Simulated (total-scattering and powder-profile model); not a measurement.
# Peak widths in the powder pattern of CaZn: size and strain

CaZn, cubic, space group Pm3̄m (No. 221); a = 3.649 Å (computed by DFT). The lines were simulated for Cu Kα₁ and Kα₂ radiation with everything equal but the crystallites: large ones, ones of 100 nm and 8 nm, and ones with a microstrain of 0.1 %. The left panel shows the shape that the simulation gives one line, without its neighbours; the right one shows the widths of all lines. All widths are those of the Kα₁ line alone; the Kα₂ line beside it widens the peak that is measured.

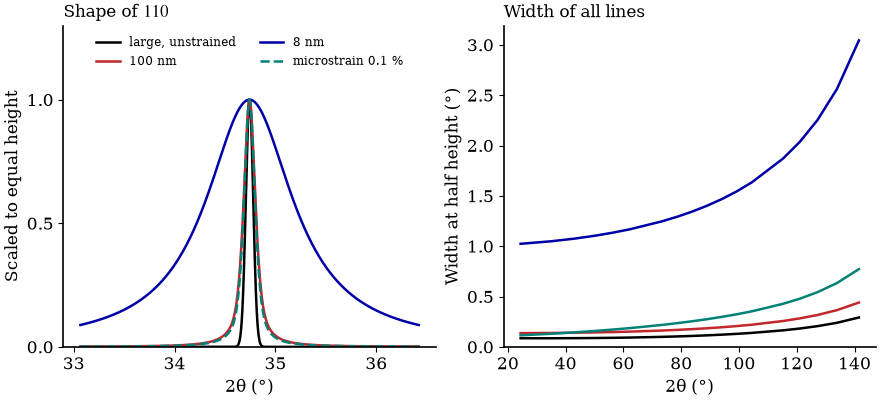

(110) at 34.7° is 0.086° wide for large, unstrained crystallites, which is the instrument's share, and 1.048° for crystallites of 8 nm. Scherrer's formula D = 0.9λ/(β cos θ), with the difference of 0.963° as β, gives 8.6 nm against the 8 nm put in; the two widths don't simply add, since the instrument's part is Gaussian and that of the size Lorentzian. Microstrain, a spread of the lattice constants, broadens lines by 4ε tan θ and so acts most at high angles (0.115° to 0.772° wide over this range at 0.1 %), while the size broadens them by 1/cos θ, nearly evenly at low angles. That difference tells the two apart. The run says nothing on whether this crystal structure is the stable one.
